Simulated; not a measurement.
SiH2IO (charge −1): single-point calculation

SiH2IO, charge −1, computed with RKS PBE-D4/def2-TZVPPD.

The geometry comes from this level: PBE0-D4/def2-TZVPD.

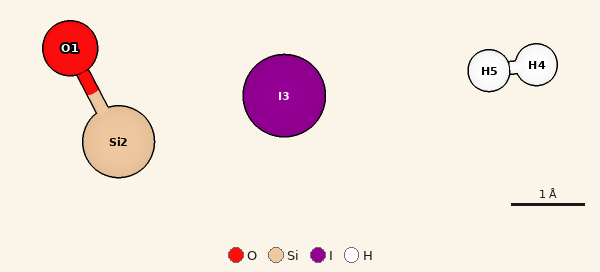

*The structure (ball-and-stick view, seen at a tilt; atoms are numbered from 1 in the order of the input).*

Bond lengths as drawn: H–H 0.75 Å and O–Si 1.53 Å.

Input
```yaml
crystal:
  periodic: [false, false, false]
  atoms:
    - {symbol: O, position_ang: [-2.483140, 1.687185, 2.359920]}
    - {symbol: Si, position_ang: [-2.583399, 1.376424, 0.860853]}
    - {symbol: I, position_ang: [-0.149476, 0.183123, -0.024548]}
    - {symbol: H, position_ang: [2.885741, -1.879030, -1.584423]}
    - {symbol: H, position_ang: [2.312079, -1.493904, -1.290969]}
basis:
  gaussian: {orbitals: "def2-TZVPPD.json"}
total_charge: -1
hamiltonian: {xc: pbe, dispersion: d4}
```

Launch command:
```bash
dft run in.yaml --threads 2 --pin off --events-out ev --progress --plain --max-ram 4352MiB
```

The program's output
```
Functional definition: PBE
  name "PBE"
  cite "Perdew, Burke & Ernzerhof, Phys. Rev. Lett. 77, 3865 (1996) doi:10.1103/PhysRevLett.77.3865"
  parent pbe
  parameter kappa = 0.804
  parameter beta = 0.06672455060314922
  exchange = pbe_x(kappa = kappa, mu = beta*pi^2/3)
  correlation = pbe_c(beta = beta)
1021 factors; their error is unknown
mean field evaluation 1: about -18053.1639 eV, gradient 3.6e1 eV
mean field evaluation 2: about -17988.3443 eV, gradient 1.6e2 eV
mean field evaluation 4: about -18055.6717 eV, gradient 8.4e0 eV
mean field evaluation 8: about -18055.8048 eV, gradient 7.3e-2 eV
mean field evaluation 16: about -18055.7844 eV, gradient 4.4e-5 eV
mean field -18055.78435720 eV, -663.5378364768 hartree, gradient 4.4e-5 eV, S^2 0.000000; 0 other end points of the search recorded, 0 dependent functions left out
reference -18055.78442015 eV, -663.5378387904 hartree; 25, 25 occupied and 156, 156 virtual orbitals, 1021 factors
Total energy: -18055.89530152 eV, -663.5419136054 hartree
```

Summary

- outcome: converged
- total energy: −18055.8953 eV
- mean-field energy: −18055.7844 eV
- dispersion energy: −0.1109 eV
- SCF solution under orbital rotations: stable
- hardware: 2 threads of Arm Neoverse V2, 23 GiB of memory available, shared host
- wall time: 1.9 s (CPU time 3.5 s)
- peak memory: 0.19 GiB
